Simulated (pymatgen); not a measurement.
# NaCoO₂: X-ray and neutron lines compared

NaCoO₂ in the trigonal space group R3m; a = 3.019 Å and c = 16.418 Å (computed by DFT). Both patterns were computed from this one structure by kinematic theory, for Cu Kα₁ radiation (1.5406 Å) and neutrons of 2.0775 Å (nuclear scattering alone). The axis Q = 4π sin θ/λ doesn’t depend on the wavelength, so lines of the same planes stand at the same place.

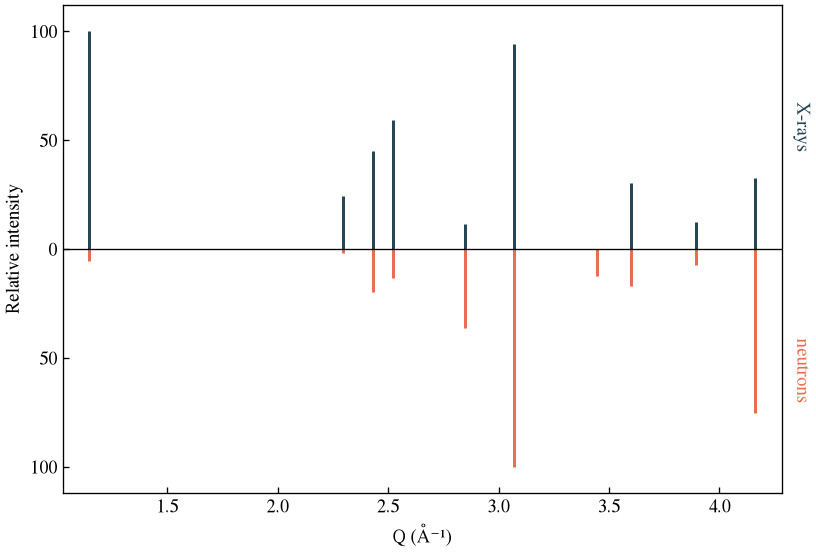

In the range that both cover, (003) (d = 5.473 Å) is the strongest line with X-rays and (015) (d = 2.045 Å) with neutrons. (110) goes from 33 % with X-rays to 75 % with neutrons. (003) goes from 100 % with X-rays to 6 % with neutrons. X-rays scatter from electrons, so Co with 27 of them outweighs O with 8, and the atoms' scattering falls off towards high Q. Neutrons scatter from nuclei, without such a fall-off, and with scattering lengths that have nothing to do with the number of electrons: 2.5 fm for Co, 3.6 fm for Na and 5.8 fm for O. The X-ray pattern was computed with B factors of 0.7 to 1.2 Å², the neutron pattern with the atoms at rest. Both patterns are scaled to their strongest line in the range shown; lines under about 1 % are missing. The run says nothing on whether this crystal structure is the stable one.

Measured cost of the runs behind these results (pymatgen, NaCoO2), all on 1 thread of Arm Neoverse V1, shared host:

| run | wall time |
| --- | --- |
| X-ray powder pattern | 1.6 s |
| neutron powder pattern | 1.6 s |
